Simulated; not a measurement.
# Magnetic couplings in CuF₂

CuF₂ (space group P2₁/c, No. 14), with a = 3.320 Å, b = 4.540 Å, c = 5.343 Å and β = 121.4°. The couplings belong to the antiferromagnetic state, calculated with the PBE+U functional (a plane-wave cutoff of 420 eV and 4 × 6 × 6 k-points for the magnetic cell of 12 atoms), with U = 6 eV on Cu d; the moments are 0.78 μB on Cu, counted near the atoms alone. They come from small turns of the moments, whose directions were held while everything else could respond. J is defined by E = −Σ J(ij) e(i)·e(j), with unit vectors along the moments and each pair counted twice, so positive values favour parallel moments.

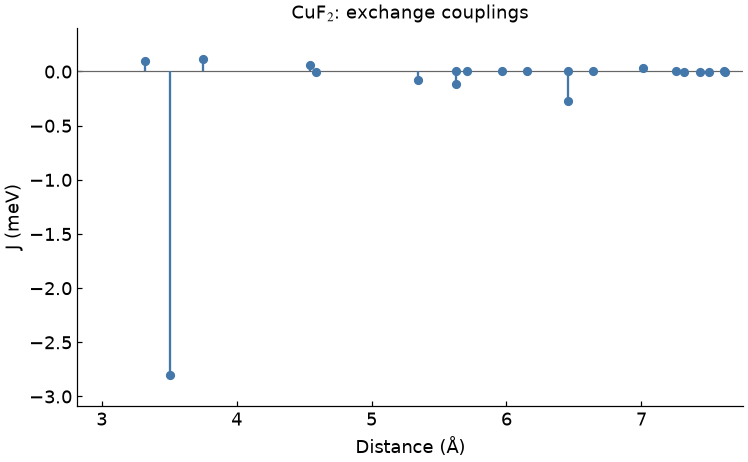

The couplings that matter (means where pairs at one distance differ), and how the neighbours point in this state:

| distance (Å) | parallel neighbours | antiparallel neighbours | J (meV) |
| --- | --- | --- | --- |
| 3.32 | 0 | 2 | 0.10 |
| 3.51 | 0 | 4 | −2.80 |
| 3.75 | 4 | 0 | 0.11 |
| 4.54 | 2 | 0 | 0.06 |
| 5.34 | 2 | 0 | −0.08 |
| 5.62 | 0 | 4 | −0.06 |
| 6.46 | 0 | 4 | −0.13 |

## Exercises

1. Which pairs couple most strongly, and how do they want to align?
2. Add up the couplings of one atom, with a plus sign for parallel and a minus sign for antiparallel neighbours. Which ordering temperature does mean-field theory give?

## Answers

1. The strongest coupling, −2.80 meV, joins Cu–Cu pairs 3.51 Å apart (4 neighbours) and favours antiparallel moments.
2. The sum is 12.2 meV. Mean-field theory for classical spins gives T = 2 × 12.2 meV / (3 k_B) = 94 K. Couplings too weak for the table change this by about two percent, and fluctuations bring the real transition of such a model lower.

As a check, the couplings were set against total energies of other collinear orders: the costliest of the five lies 24.6 meV a magnetic atom above this state in self-consistent runs, and 23.5 meV by the couplings. The measured Néel temperature is about 72 K (arXiv:1106.1349); whether that order has the same pattern isn't checked here.

What the underlying runs cost (PBE+U, spin-polarised, CuF2, cutoff 420 eV), all on 4 threads of Intel Xeon Platinum 8488C (Sapphire Rapids), shared host:

| run | atoms | k-mesh | runs | wall time |
| --- | --- | --- | --- | --- |
| SCF | 6 | 8×6×6 | 2 | 11 to 34 s each |
| SCF | 12 | 8×3×6 | 2 | 16 to 27 s each |
| SCF | 12 | 4×5×5 | 1 | 19 s |
| SCF, exchange couplings and bands, from a saved state | 12 | 4×6×6 | 1 | 12 min |

Each time is that of one step. Some steps read the files of earlier runs, which need not all be listed here.
